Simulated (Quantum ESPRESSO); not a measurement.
# Zone-centre vibrations of BAs

BAs in the hexagonal space group P6₃mc, a = 3.341 Å and c = 5.531 Å. Zone-centre modes computed with LDA in Quantum ESPRESSO (a plane-wave cutoff of 544 eV and 9 × 9 × 4 k-points), at the computed lattice constants. Each line is drawn with a width of 12 cm⁻¹, chosen for the plot; the lines are those of transverse modes, and the longitudinal ones of polar modes lie higher.

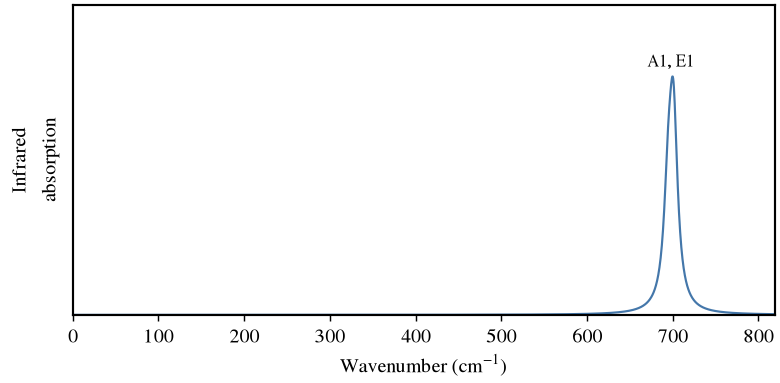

## Read from the plot

1. At which wavenumber is the strongest infrared line?
2. How many lines does the infrared spectrum show, counting those above 3 % of the strongest?

## Answers

1. 700.7 cm⁻¹.
2. Two, although there are 9 optical modes at the zone centre.

| frequency (cm⁻¹) | modes | infrared (strongest = 100) |
| --- | --- | --- |
| 132.4 | 2 | 0 |
| 314.5 | 1 | 0 |
| 674.1 | 2 | 0 |
| 694.7 | 1 | 52 |
| 700.7 | 2 | 100 |
| 713.2 | 1 | 0 |

This is not the usual form of BAs, which has the space group F4̄3m.

Measured cost of this study's runs, whether or not they are used above (LDA, BAs, 4 atoms, k-mesh 9×9×4, cutoff 40 Ry), on shared hosts:

| program | run | hardware | wall time |
| --- | --- | --- | --- |
| Quantum ESPRESSO's pw.x | SCF | 4 MPI ranks of Arm Neoverse V2 | 5.1 s |
| Quantum ESPRESSO's ph.x | phonons by linear response | 4 MPI ranks of Arm Neoverse V2 | 81 s |
| Quantum ESPRESSO's dynmat.x | zone-centre modes, IR and Raman | 1 thread of Arm Neoverse V2 | 0.52 s |

Each time is that of one step. Some steps read the files of earlier runs, which need not all be listed here.

[This study's Quantum ESPRESSO runs used version 7.5.]
